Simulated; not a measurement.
# How the lattice of W takes up heat

Tungsten (W) in the cubic space group Im3̄m; a = 3.154 Å. The phonons behind the curve were computed with PBEsol from force constants that density-functional perturbation theory gave on 4 × 4 × 4 wavevectors (a plane-wave cutoff of 420 eV and 20 × 20 × 20 k-points), at the computed lattice constants.

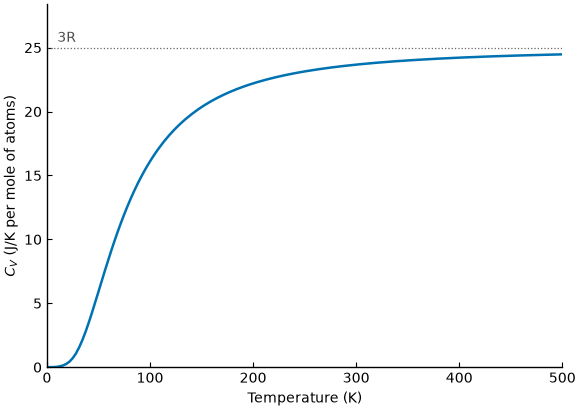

At 300 K the heat capacity is 23.7 J/K per mole of atoms, 95 % of the classical 3R = 24.9. It passes half of the classical value at 78 K. The highest phonon frequency is 225 cm⁻¹, which corresponds to 324 K: far below that temperature the stiffest modes are hardly excited. The calculation is harmonic and at constant volume, so a measured heat capacity at constant pressure lies somewhat higher at high temperature.

Measured cost: 2.2 min on 4 threads of Arm Neoverse V1, shared host (DFPT phonons, PBEsol, W, 1 atom, k-mesh 20×20×20, cutoff 420 eV, q-mesh 4×4×4).
